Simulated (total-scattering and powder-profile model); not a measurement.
# Preferred orientation in the powder pattern of CdB₂H₈

CdB₂H₈ (space group P4₂nm, No. 102); a = 5.865 Å and c = 6.172 Å (computed by DFT). The lines were simulated for Cu Kα₁ and Kα₂ radiation, once for crystallites that point in all directions alike and once for a sample with a preferred orientation. Lines that stand closer than their width are drawn as one, and each pattern is scaled to its own strongest.

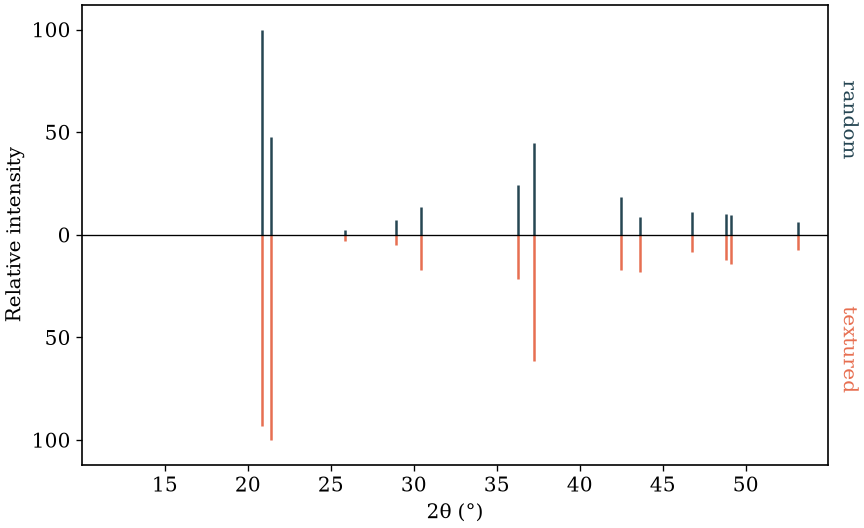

The clearest sign is the peak at 21.4°, (110): 48 % of the strongest in the random powder, 100 % in the textured one. The texture follows the March–Dollase function with parameter 0.7, under 1: crystallites lie mostly with (110) planes parallel to the sample's surface, as plates do, and reflections of planes near to them gain. Whether CdB₂H₈ takes this structure at room conditions isn't tested here.
